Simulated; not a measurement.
# GaN: phonon dispersion

GaN (space group F4̄3m, No. 216), with a = 4.549 Å. The plot shows phonons computed with PBE by finite displacements in a 3 × 3 × 3 supercell (a plane-wave cutoff of 420 eV and 6 × 6 × 6 k-points for the unit cell), at the computed lattice constants. The density of states is smoothed a little.

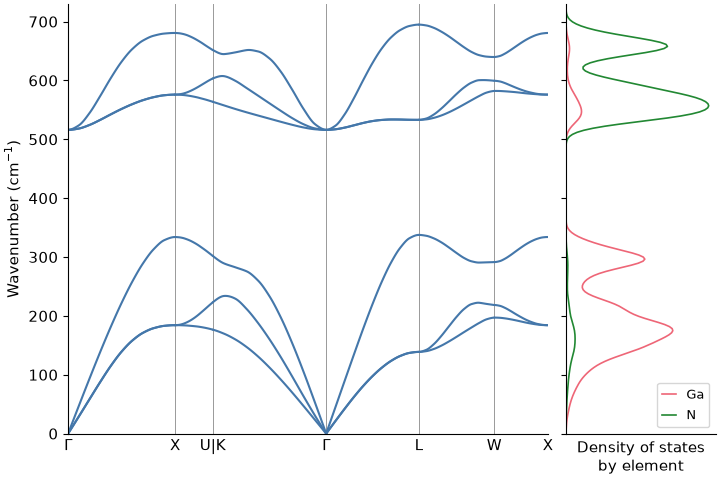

The top of the dispersion is 695 cm⁻¹, reached at L. A gap from 338 to 516 cm⁻¹ parts the acoustic from the optical branches. Under the gap Ga carries about 95 % of the kinetic energy, over it N carries about 95 %. The slopes of the acoustic branches next to Γ give speeds of sound towards X of 4.0 km/s for the two transverse waves and 6.4 km/s for the longitudinal one. The long-range electric field of longitudinal optical modes is left out; with it some optical branches would rise near Γ.

The run (finite-displacement phonons and self-consistent phonons, PBE, GaN, 2 atoms in the unit cell, k-mesh 6×6×6, cutoff 420 eV, supercell 3×3×3) took 18 min on 8 threads of Arm Neoverse V2, shared host.
